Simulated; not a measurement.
# BeAs (doublet): PBE, BLYP, r2SCAN, B97M-V, PBE0, B3LYP, wB97M-V over vertical spin and charge gaps, def2-QZVPP

How well do these functionals follow the top wave-function level for BeAs (doublet) over vertical spin and charge gaps?

The runs use an electronic-structure code, Gaussian basis; def2-QZVPP, all electrons in the functionals.

Plan: PBE, BLYP, r2SCAN, B97M-V, PBE0, B3LYP, wB97M-V, at charge 0, doublet; charge 0, quartet; charge 1, singlet; charge 1, triplet.

8 further runs of the same task are left out: 8 set aside as unsound or not needed.

## (1) What is computed

The geometry is a PBE0/def2-TZVP stationary point (not a proven minimum). No spin-orbit coupling is included. The filled d shell of As may be among the frozen orbitals whatever the setting's name suggests; the logs give the count.

2 atoms, charge 0, spin multiplicity 2.

Atoms are counted from 1 here; the program's logs count them from 0.

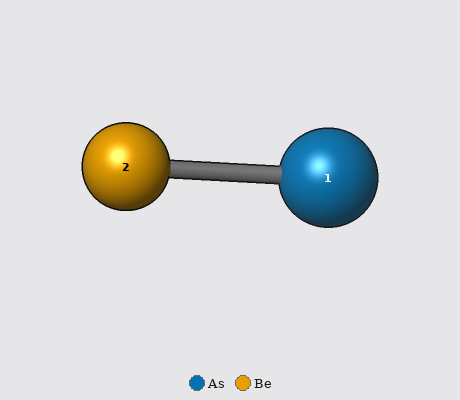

The structure; arsenic blue, beryllium amber; atoms are numbered from 1 in the order of the file.

As a file:

| atom | x (Å) | y (Å) | z (Å) |
| --- | --- | --- | --- |
| As1 | 0.0000 | 0.0000 | 0.0000 |
| Be2 | 0.0000 | 0.0000 | 2.1731 |

No dispersion term is added; B97M-V, wB97M-V hold VV10 nonlocal correlation. B3LYP takes the VWN-RPA correlation.

The geometry shown and the zero of energy belong to the point charge 0, doublet. The yardstick, RCCSD(T), and other wave-function levels (R restricted, U unrestricted, valence and pair active spaces) come from earlier runs.

## (2) PBE, charge 0, doublet

in.yaml reads:

```yaml
crystal:
  periodic: [false, false, false]
  atoms:
    - {symbol: As, position_ang: [0.000000, 0.000000, 0.000000]}
    - {symbol: Be, position_ang: [0.000000, 0.000000, 2.173100]}
basis:
  gaussian: {orbitals: "def2-QZVPP.json"}
magnetization: {spin_polarized: true, initial_magnetization: 1}
hamiltonian: {xc: {name: PBE}}
output: {orbitals: {seedname: orbitals}}
```

Launch:

```
$ dft run in.yaml --threads 1 --pin off --events-out ev --progress --plain --max-ram 2393MiB
```

What it wrote (excerpt; [...] marks lines left out):

```text
Functional definition: PBE
  name "PBE"
  cite "Perdew, Burke & Ernzerhof, Phys. Rev. Lett. 77, 3865 (1996) doi:10.1103/PhysRevLett.77.3865"
  parent pbe
[...]
651 factors; their error is unknown
[...]
mean field -61231.17282896 eV, -2250.2040974848 hartree, gradient 2.2e-6 eV, S^2 1.501633; 15 other end points of the search recorded, 0 dependent functions left out
reference -61231.17286155 eV, -2250.2040986824 hartree; 19, 18 occupied and 106, 107 virtual orbitals, 651 factors
Total energy: -61231.17286155 eV, -2250.2040986824 hartree
```

Run time: 35 s. Hardware: 1 thread of Arm Neoverse N1, shared host.

From the report: ⟨S²⟩ of the determinant 1.502 (pure doublet: 0.75). The determinant is far from a pure spin state, so its energy mixes those of several spin states (harmless only where they are near-degenerate, as at dissociation).

## (3) PBE, charge 0, quartet

in.yaml, as its differences from that of step 2:

```diff
@@ -7,3 +7,3 @@
   gaussian: {orbitals: "def2-QZVPP.json"}
-magnetization: {spin_polarized: true, initial_magnetization: 1}
+magnetization: {spin_polarized: true, initial_magnetization: 3}
 hamiltonian: {xc: {name: PBE}}
```

The command is unchanged.

What it wrote (excerpt; [...] marks lines left out):

```text
Functional definition: PBE
  name "PBE"
  cite "Perdew, Burke & Ernzerhof, Phys. Rev. Lett. 77, 3865 (1996) doi:10.1103/PhysRevLett.77.3865"
  parent pbe
[...]
651 factors; their error is unknown
[...]
mean field -61231.25938139 eV, -2250.2072782279 hartree, gradient 7.1e-6 eV, S^2 3.753275; 0 other end points of the search recorded, 0 dependent functions left out
reference -61231.25941665 eV, -2250.2072795234 hartree; 20, 17 occupied and 105, 108 virtual orbitals, 651 factors
Total energy: -61231.25941665 eV, -2250.2072795234 hartree
```

Wall time 3.9 s (1 thread of Arm Neoverse N1, shared host).

From the report: ⟨S²⟩ of the determinant 3.753 (pure quartet: 3.75).

From charge 0, doublet: -2.0 kcal/mol.

## (4) PBE, charge 1, singlet

in.yaml, as its differences from that of step 3:

```diff
@@ -7,3 +7,4 @@
   gaussian: {orbitals: "def2-QZVPP.json"}
-magnetization: {spin_polarized: true, initial_magnetization: 3}
+total_charge: 1
+magnetization: {spin_polarized: true, initial_magnetization: 0}
 hamiltonian: {xc: {name: PBE}}
```

Same command.

What it wrote (excerpt; [...] marks lines left out):

```text
Functional definition: PBE
  name "PBE"
  cite "Perdew, Burke & Ernzerhof, Phys. Rev. Lett. 77, 3865 (1996) doi:10.1103/PhysRevLett.77.3865"
  parent pbe
[...]
651 factors; their error is unknown
[...]
mean field -61223.30230867 eV, -2249.9148611988 hartree, gradient 1.9e-5 eV, S^2 1.005863; 9 other end points of the search recorded, 0 dependent functions left out
reference -61223.30234732 eV, -2249.9148626193 hartree; 18, 18 occupied and 107, 107 virtual orbitals, 651 factors
Total energy: -61223.30234732 eV, -2249.9148626193 hartree
```

Wall time 31 s (1 thread of Arm Neoverse N1, shared host).

From the report: ⟨S²⟩ of the determinant 1.006 (pure singlet: 0.00). The determinant is far from a pure spin state, so its energy mixes those of several spin states (harmless only where they are near-degenerate, as at dissociation).

From charge 0, doublet: +181.5 kcal/mol.

## (5) PBE, charge 1, triplet

in.yaml, as its differences from that of step 4:

```diff
@@ -8,3 +8,3 @@
 total_charge: 1
-magnetization: {spin_polarized: true, initial_magnetization: 0}
+magnetization: {spin_polarized: true, initial_magnetization: 2}
 hamiltonian: {xc: {name: PBE}}
```

The command is unchanged.

What it wrote (excerpt; [...] marks lines left out):

```text
Functional definition: PBE
  name "PBE"
  cite "Perdew, Burke & Ernzerhof, Phys. Rev. Lett. 77, 3865 (1996) doi:10.1103/PhysRevLett.77.3865"
  parent pbe
[...]
651 factors; their error is unknown
[...]
mean field -61223.58229203 eV, -2249.9251503977 hartree, gradient 5.1e-5 eV, S^2 2.008803; 5 other end points of the search recorded, 0 dependent functions left out
reference -61223.58233217 eV, -2249.9251518727 hartree; 19, 17 occupied and 106, 108 virtual orbitals, 651 factors
Total energy: -61223.58233217 eV, -2249.9251518727 hartree
```

Run time: 12 s. Hardware: 1 thread of Arm Neoverse N1, shared host.

From the report: ⟨S²⟩ of the determinant 2.009 (pure triplet: 2.00).

From charge 0, doublet: +175.0 kcal/mol.

## (6) BLYP, charge 0, doublet

in.yaml reads:

```yaml
crystal:
  periodic: [false, false, false]
  atoms:
    - {symbol: As, position_ang: [0.000000, 0.000000, 0.000000]}
    - {symbol: Be, position_ang: [0.000000, 0.000000, 2.173100]}
basis:
  gaussian: {orbitals: "def2-QZVPP.json"}
magnetization: {spin_polarized: true, initial_magnetization: 1}
hamiltonian: {xc: {name: BLYP}}
```

Same command.

What it wrote (excerpt; [...] marks lines left out):

```text
Functional definition: BLYP
  name "BLYP"
  cite "Becke, Phys. Rev. A 38, 3098 (1988) doi:10.1103/PhysRevA.38.3098"
  cite "Lee, Yang & Parr, Phys. Rev. B 37, 785 (1988) doi:10.1103/PhysRevB.37.785"
[...]
651 factors; their error is unknown
[...]
mean field -61242.51479982 eV, -2250.6209072259 hartree, gradient 2.3e-6 eV, S^2 1.413592; 14 other end points of the search recorded, 0 dependent functions left out
reference -61242.51503346 eV, -2250.6209158120 hartree; 19, 18 occupied and 106, 107 virtual orbitals, 651 factors
Total energy: -61242.51503346 eV, -2250.6209158120 hartree
```

It took 41 s on 1 thread of Arm Neoverse N1, shared host.

From the report: ⟨S²⟩ of the determinant 1.414 (pure doublet: 0.75). The determinant is far from a pure spin state, so its energy mixes those of several spin states (harmless only where they are near-degenerate, as at dissociation).

## (7) BLYP, charge 0, quartet

in.yaml, as its differences from that of step 6:

```diff
@@ -7,3 +7,3 @@
   gaussian: {orbitals: "def2-QZVPP.json"}
-magnetization: {spin_polarized: true, initial_magnetization: 1}
+magnetization: {spin_polarized: true, initial_magnetization: 3}
 hamiltonian: {xc: {name: BLYP}}
```

Same command.

What it wrote (excerpt; [...] marks lines left out):

```text
Functional definition: BLYP
  name "BLYP"
  cite "Becke, Phys. Rev. A 38, 3098 (1988) doi:10.1103/PhysRevA.38.3098"
  cite "Lee, Yang & Parr, Phys. Rev. B 37, 785 (1988) doi:10.1103/PhysRevB.37.785"
[...]
651 factors; their error is unknown
[...]
mean field -61242.51965690 eV, -2250.6210857204 hartree, gradient 3.9e-5 eV, S^2 3.752782; 0 other end points of the search recorded, 0 dependent functions left out
reference -61242.51989412 eV, -2250.6210944378 hartree; 20, 17 occupied and 105, 108 virtual orbitals, 651 factors
Total energy: -61242.51989412 eV, -2250.6210944378 hartree
```

Run time: 4.1 s. Hardware: 1 thread of Arm Neoverse N1, shared host.

From the report: ⟨S²⟩ of the determinant 3.753 (pure quartet: 3.75).

From charge 0, doublet: -0.1 kcal/mol.

## (8) BLYP, charge 1, singlet

in.yaml, as its differences from that of step 7:

```diff
@@ -7,3 +7,4 @@
   gaussian: {orbitals: "def2-QZVPP.json"}
-magnetization: {spin_polarized: true, initial_magnetization: 3}
+total_charge: 1
+magnetization: {spin_polarized: true, initial_magnetization: 0}
 hamiltonian: {xc: {name: BLYP}}
```

Launched as before.

What it wrote (excerpt; [...] marks lines left out):

```text
Functional definition: BLYP
  name "BLYP"
  cite "Becke, Phys. Rev. A 38, 3098 (1988) doi:10.1103/PhysRevA.38.3098"
  cite "Lee, Yang & Parr, Phys. Rev. B 37, 785 (1988) doi:10.1103/PhysRevB.37.785"
[...]
651 factors; their error is unknown
[...]
mean field -61234.81726288 eV, -2250.3380279611 hartree, gradient 2.0e-5 eV, S^2 1.004099; 9 other end points of the search recorded, 0 dependent functions left out
reference -61234.81752196 eV, -2250.3380374820 hartree; 18, 18 occupied and 107, 107 virtual orbitals, 651 factors
Total energy: -61234.81752196 eV, -2250.3380374820 hartree
```

Run time: 36 s. Hardware: 1 thread of Arm Neoverse N1, shared host.

From the report: ⟨S²⟩ of the determinant 1.004 (pure singlet: 0.00). The determinant is far from a pure spin state, so its energy mixes those of several spin states (harmless only where they are near-degenerate, as at dissociation).

From charge 0, doublet: +177.5 kcal/mol.

## (9) BLYP, charge 1, triplet

in.yaml, as its differences from that of step 8:

```diff
@@ -8,3 +8,3 @@
 total_charge: 1
-magnetization: {spin_polarized: true, initial_magnetization: 0}
+magnetization: {spin_polarized: true, initial_magnetization: 2}
 hamiltonian: {xc: {name: BLYP}}
```

The command is unchanged.

What it wrote (excerpt; [...] marks lines left out):

```text
Functional definition: BLYP
  name "BLYP"
  cite "Becke, Phys. Rev. A 38, 3098 (1988) doi:10.1103/PhysRevA.38.3098"
  cite "Lee, Yang & Parr, Phys. Rev. B 37, 785 (1988) doi:10.1103/PhysRevB.37.785"
[...]
651 factors; their error is unknown
[...]
mean field -61235.02547462 eV, -2250.3456796013 hartree, gradient 2.9e-5 eV, S^2 2.005727; 5 other end points of the search recorded, 0 dependent functions left out
reference -61235.02573475 eV, -2250.3456891608 hartree; 19, 17 occupied and 106, 108 virtual orbitals, 651 factors
Total energy: -61235.02573475 eV, -2250.3456891608 hartree
```

Run time: 11 s. Hardware: 1 thread of Arm Neoverse N1, shared host.

From the report: ⟨S²⟩ of the determinant 2.006 (pure triplet: 2.00).

From charge 0, doublet: +172.7 kcal/mol.

## (10) r2SCAN, charge 0, doublet

in.yaml reads:

```yaml
crystal:
  periodic: [false, false, false]
  atoms:
    - {symbol: As, position_ang: [0.000000, 0.000000, 0.000000]}
    - {symbol: Be, position_ang: [0.000000, 0.000000, 2.173100]}
basis:
  gaussian: {orbitals: "def2-QZVPP.json"}
magnetization: {spin_polarized: true, initial_magnetization: 1}
hamiltonian: {xc: {name: r2SCAN}}
```

Launched as before.

What it wrote (excerpt; [...] marks lines left out):

```text
Functional definition: r2SCAN
  name "r2SCAN"
  cite "Furness, Kaplan, Ning, Perdew & Sun, J. Phys. Chem. Lett. 11, 8208 (2020) doi:10.1021/acs.jpclett.0c02405"
  cite "Furness, Kaplan, Ning, Perdew & Sun, J. Phys. Chem. Lett. 11, 9248 (2020) doi:10.1021/acs.jpclett.0c03077"
  parent r2scan
[...]
651 factors; their error is unknown
[...]
mean field -61240.63206294 eV, -2250.5517179218 hartree, gradient 2.5e-6 eV, S^2 1.761172; 6 other end points of the search recorded, 0 dependent functions left out
reference -61240.63208099 eV, -2250.5517185850 hartree; 19, 18 occupied and 106, 107 virtual orbitals, 651 factors
Total energy: -61240.63208099 eV, -2250.5517185850 hartree
```

Wall time 68 s (1 thread of Arm Neoverse N1, shared host); peak memory 0.26 GiB.

From the report: ⟨S²⟩ of the determinant 1.761 (pure doublet: 0.75). The determinant is far from a pure spin state, so its energy mixes those of several spin states (harmless only where they are near-degenerate, as at dissociation).

## (11) r2SCAN, charge 0, quartet

in.yaml, as its differences from that of step 10:

```diff
@@ -7,3 +7,3 @@
   gaussian: {orbitals: "def2-QZVPP.json"}
-magnetization: {spin_polarized: true, initial_magnetization: 1}
+magnetization: {spin_polarized: true, initial_magnetization: 3}
 hamiltonian: {xc: {name: r2SCAN}}
```

Same command.

What it wrote (excerpt; [...] marks lines left out):

```text
Functional definition: r2SCAN
  name "r2SCAN"
  cite "Furness, Kaplan, Ning, Perdew & Sun, J. Phys. Chem. Lett. 11, 8208 (2020) doi:10.1021/acs.jpclett.0c02405"
  cite "Furness, Kaplan, Ning, Perdew & Sun, J. Phys. Chem. Lett. 11, 9248 (2020) doi:10.1021/acs.jpclett.0c03077"
  parent r2scan
[...]
651 factors; their error is unknown
[...]
mean field -61240.74368661 eV, -2250.5558200161 hartree, gradient 2.4e-5 eV, S^2 3.757098; 0 other end points of the search recorded, 0 dependent functions left out
reference -61240.74370321 eV, -2250.5558206259 hartree; 20, 17 occupied and 105, 108 virtual orbitals, 651 factors
Total energy: -61240.74370321 eV, -2250.5558206259 hartree
```

It took 10 s on 1 thread of Arm Neoverse N1, shared host.

From the report: ⟨S²⟩ of the determinant 3.757 (pure quartet: 3.75).

From charge 0, doublet: -2.6 kcal/mol.

## (12) r2SCAN, charge 1, singlet

in.yaml, as its differences from that of step 11:

```diff
@@ -7,3 +7,4 @@
   gaussian: {orbitals: "def2-QZVPP.json"}
-magnetization: {spin_polarized: true, initial_magnetization: 3}
+total_charge: 1
+magnetization: {spin_polarized: true, initial_magnetization: 0}
 hamiltonian: {xc: {name: r2SCAN}}
```

Same command.

What it wrote (excerpt; [...] marks lines left out):

```text
Functional definition: r2SCAN
  name "r2SCAN"
  cite "Furness, Kaplan, Ning, Perdew & Sun, J. Phys. Chem. Lett. 11, 8208 (2020) doi:10.1021/acs.jpclett.0c02405"
  cite "Furness, Kaplan, Ning, Perdew & Sun, J. Phys. Chem. Lett. 11, 9248 (2020) doi:10.1021/acs.jpclett.0c03077"
  parent r2scan
[...]
651 factors; their error is unknown
[...]
mean field -61232.69618697 eV, -2250.2600798590 hartree, gradient 1.0e-5 eV, S^2 1.012931; 7 other end points of the search recorded, 0 dependent functions left out
reference -61232.69620202 eV, -2250.2600804122 hartree; 18, 18 occupied and 107, 107 virtual orbitals, 651 factors
Total energy: -61232.69620202 eV, -2250.2600804122 hartree
```

It took 64 s on 1 thread of Arm Neoverse N1, shared host; peak memory 0.26 GiB.

From the report: ⟨S²⟩ of the determinant 1.013 (pure singlet: 0.00). The determinant is far from a pure spin state, so its energy mixes those of several spin states (harmless only where they are near-degenerate, as at dissociation).

From charge 0, doublet: +183.0 kcal/mol.

## (13) r2SCAN, charge 1, triplet

in.yaml, as its differences from that of step 12:

```diff
@@ -8,3 +8,3 @@
 total_charge: 1
-magnetization: {spin_polarized: true, initial_magnetization: 0}
+magnetization: {spin_polarized: true, initial_magnetization: 2}
 hamiltonian: {xc: {name: r2SCAN}}
```

The command is unchanged.

What it wrote (excerpt; [...] marks lines left out):

```text
Functional definition: r2SCAN
  name "r2SCAN"
  cite "Furness, Kaplan, Ning, Perdew & Sun, J. Phys. Chem. Lett. 11, 8208 (2020) doi:10.1021/acs.jpclett.0c02405"
  cite "Furness, Kaplan, Ning, Perdew & Sun, J. Phys. Chem. Lett. 11, 9248 (2020) doi:10.1021/acs.jpclett.0c03077"
  parent r2scan
[...]
651 factors; their error is unknown
[...]
mean field -61232.93849555 eV, -2250.2689845351 hartree, gradient 1.4e-5 eV, S^2 2.013442; 2 other end points of the search recorded, 0 dependent functions left out
reference -61232.93851080 eV, -2250.2689850953 hartree; 19, 17 occupied and 106, 108 virtual orbitals, 651 factors
Total energy: -61232.93851080 eV, -2250.2689850953 hartree
```

Run time: 14 s. Hardware: 1 thread of Arm Neoverse N1, shared host.

From the report: ⟨S²⟩ of the determinant 2.013 (pure triplet: 2.00).

From charge 0, doublet: +177.4 kcal/mol.

## (14) B97M-V, charge 0, doublet

in.yaml reads:

```yaml
crystal:
  periodic: [false, false, false]
  atoms:
    - {symbol: As, position_ang: [0.000000, 0.000000, 0.000000]}
    - {symbol: Be, position_ang: [0.000000, 0.000000, 2.173100]}
basis:
  gaussian: {orbitals: "def2-QZVPP.json"}
magnetization: {spin_polarized: true, initial_magnetization: 1}
hamiltonian: {xc: {name: B97M-V}}
```

Launched as before.

What it wrote (excerpt; [...] marks lines left out):

```text
Functional definition: B97M-V
  name "B97M-V"
  cite "Mardirossian & Head-Gordon, J. Chem. Phys. 142, 074111 (2015) doi:10.1063/1.4907719"
  cite "Becke, J. Chem. Phys. 107, 8554 (1997) doi:10.1063/1.475007"
  cite "Vydrov & Van Voorhis, J. Chem. Phys. 133, 244103 (2010) doi:10.1063/1.3521275"
  # Of w^i u^j: cxij and so on, Table III.
[...]
  gx(w, u) = cx00 + cx01*u + cx02*u^2 + (cx10 + cx11*u)*w
[...]
  gos(w, u) = cos00 + cos01*u + cos03*u^3 + cos10*w + cos32*w^3*u^2
[...]
      + integral(e_c_pw_mod_opposite_spin*gos(b97_w_opposite, b97_u_opposite)) + vv10(b, c)
651 factors; their error is unknown
[...]
mean field -61230.18261157 eV, -2250.1677076669 hartree, gradient 7.2e-6 eV, S^2 1.456006; 13 other end points of the search recorded, 0 dependent functions left out
reference -61230.18265815 eV, -2250.1677093787 hartree; 19, 18 occupied and 106, 107 virtual orbitals, 651 factors
Total energy: -61230.18265815 eV, -2250.1677093787 hartree
```

Wall time 2.5 min (1 thread of Arm Neoverse N1, shared host); peak memory 0.3 GiB.

From the report: ⟨S²⟩ of the determinant 1.456 (pure doublet: 0.75). The determinant is far from a pure spin state, so its energy mixes those of several spin states (harmless only where they are near-degenerate, as at dissociation).

## (15) B97M-V, charge 0, quartet

in.yaml, as its differences from that of step 14:

```diff
@@ -7,3 +7,3 @@
   gaussian: {orbitals: "def2-QZVPP.json"}
-magnetization: {spin_polarized: true, initial_magnetization: 1}
+magnetization: {spin_polarized: true, initial_magnetization: 3}
 hamiltonian: {xc: {name: B97M-V}}
```

Same command.

What it wrote (excerpt; [...] marks lines left out):

```text
Functional definition: B97M-V
  name "B97M-V"
  cite "Mardirossian & Head-Gordon, J. Chem. Phys. 142, 074111 (2015) doi:10.1063/1.4907719"
  cite "Becke, J. Chem. Phys. 107, 8554 (1997) doi:10.1063/1.475007"
  cite "Vydrov & Van Voorhis, J. Chem. Phys. 133, 244103 (2010) doi:10.1063/1.3521275"
  # Of w^i u^j: cxij and so on, Table III.
[...]
  gx(w, u) = cx00 + cx01*u + cx02*u^2 + (cx10 + cx11*u)*w
[...]
  gos(w, u) = cos00 + cos01*u + cos03*u^3 + cos10*w + cos32*w^3*u^2
[...]
      + integral(e_c_pw_mod_opposite_spin*gos(b97_w_opposite, b97_u_opposite)) + vv10(b, c)
651 factors; their error is unknown
[...]
mean field -61230.29810887 eV, -2250.1719521141 hartree, gradient 1.1e-5 eV, S^2 3.754754; 0 other end points of the search recorded, 0 dependent functions left out
reference -61230.29815812 eV, -2250.1719539243 hartree; 20, 17 occupied and 105, 108 virtual orbitals, 651 factors
Total energy: -61230.29815812 eV, -2250.1719539243 hartree
```

It took 16 s on 1 thread of Arm Neoverse N1, shared host.

From the report: ⟨S²⟩ of the determinant 3.755 (pure quartet: 3.75).

From charge 0, doublet: -2.7 kcal/mol.

## (16) B97M-V, charge 1, singlet

in.yaml, as its differences from that of step 15:

```diff
@@ -7,3 +7,4 @@
   gaussian: {orbitals: "def2-QZVPP.json"}
-magnetization: {spin_polarized: true, initial_magnetization: 3}
+total_charge: 1
+magnetization: {spin_polarized: true, initial_magnetization: 0}
 hamiltonian: {xc: {name: B97M-V}}
```

Same command.

What it wrote (excerpt; [...] marks lines left out):

```text
Functional definition: B97M-V
  name "B97M-V"
  cite "Mardirossian & Head-Gordon, J. Chem. Phys. 142, 074111 (2015) doi:10.1063/1.4907719"
  cite "Becke, J. Chem. Phys. 107, 8554 (1997) doi:10.1063/1.475007"
  cite "Vydrov & Van Voorhis, J. Chem. Phys. 133, 244103 (2010) doi:10.1063/1.3521275"
  # Of w^i u^j: cxij and so on, Table III.
[...]
  gx(w, u) = cx00 + cx01*u + cx02*u^2 + (cx10 + cx11*u)*w
[...]
  gos(w, u) = cos00 + cos01*u + cos03*u^3 + cos10*w + cos32*w^3*u^2
[...]
      + integral(e_c_pw_mod_opposite_spin*gos(b97_w_opposite, b97_u_opposite)) + vv10(b, c)
651 factors; their error is unknown
[...]
mean field -61222.46847851 eV, -2249.8842185056 hartree, gradient 1.5e-5 eV, S^2 1.008023; 9 other end points of the search recorded, 0 dependent functions left out
reference -61222.46853423 eV, -2249.8842205532 hartree; 18, 18 occupied and 107, 107 virtual orbitals, 651 factors
Total energy: -61222.46853423 eV, -2249.8842205532 hartree
```

It took 2.1 min on 1 thread of Arm Neoverse N1, shared host; peak memory 0.31 GiB.

From the report: ⟨S²⟩ of the determinant 1.008 (pure singlet: 0.00). The determinant is far from a pure spin state, so its energy mixes those of several spin states (harmless only where they are near-degenerate, as at dissociation).

From charge 0, doublet: +177.9 kcal/mol.

(Part 1 of 2 ends here.)
